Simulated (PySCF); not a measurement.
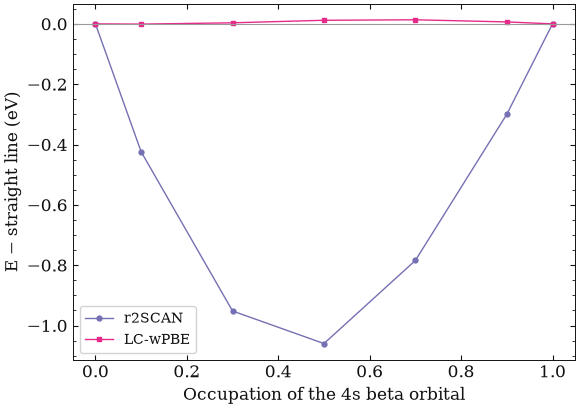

One 4s beta orbital of neutral iron ([Ar] 3d⁶ 4s²) is emptied in steps. The plot gives the energy less the straight line between the integer ends. PySCF, x2c-TZVPall, spin-free X2C-1e, unrestricted single determinants, no spin-orbit coupling.

> Describe the curvature of each method.

r2SCAN: convex (delocalisation error), largest departure −1.1 eV, removal energy 7.744 eV; LC-wPBE: nearly straight, largest departure 0.014 eV, removal energy 7.498 eV. The measured removal energy is 7.902 eV. The exact energy is a straight line between whole electron numbers.

Of two timed runs behind this, the shorter took 11 s of wall time and the longer 17 s, on one thread of Arm Neoverse V1. The hosts were shared with other jobs.
